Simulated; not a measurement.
# Atoms in SrCo₂P₂

SrCo₂P₂, tetragonal, space group I4/mmm (No. 139), with a = 3.741 Å and c = 11.347 Å. The picture shows the structure after relaxing cell and atoms with PBE with D3(BJ) dispersion.

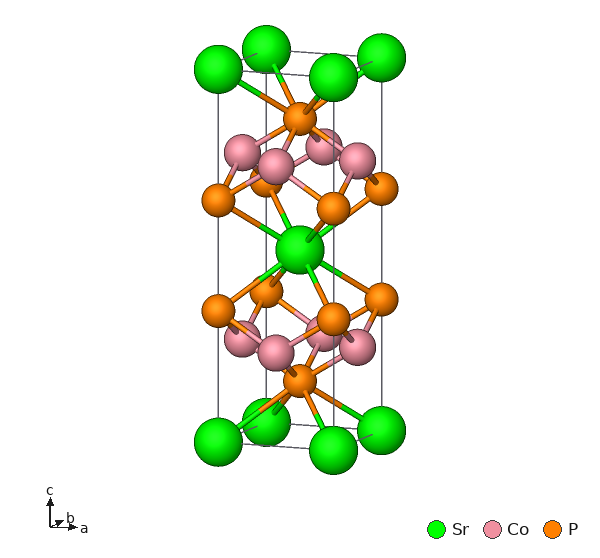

An atom on a face belongs half to this cell, one on an edge a quarter and one at a corner an eighth, since the neighbouring cells share it. That gives:

| element | place | drawn | share of each | atoms |
| --- | --- | --- | --- | --- |
| Sr | at a corner | 8 | 1/8 | 1 |
| Sr | inside | 1 | 1 | 1 |
| Co | on a face | 8 | 1/2 | 4 |
| P | on an edge | 8 | 1/4 | 2 |
| P | inside | 2 | 1 | 2 |

So the cell holds 2 Sr, 4 Co and 4 P, which is two formula units of SrCo₂P₂.

Its volume is 158.80 Å³ and the atoms in it weigh 534.87 u, so the density is 534.87 × 1.6605 / 158.80 = 5.59 g/cm³.

Run time: 94 s on 8 threads of Arm Neoverse N1, shared host (cell relaxation, PBE+D3(BJ), spin-polarised, SrCo2P2, 5 atoms, k-mesh 12×12×12, cutoff 420 eV).
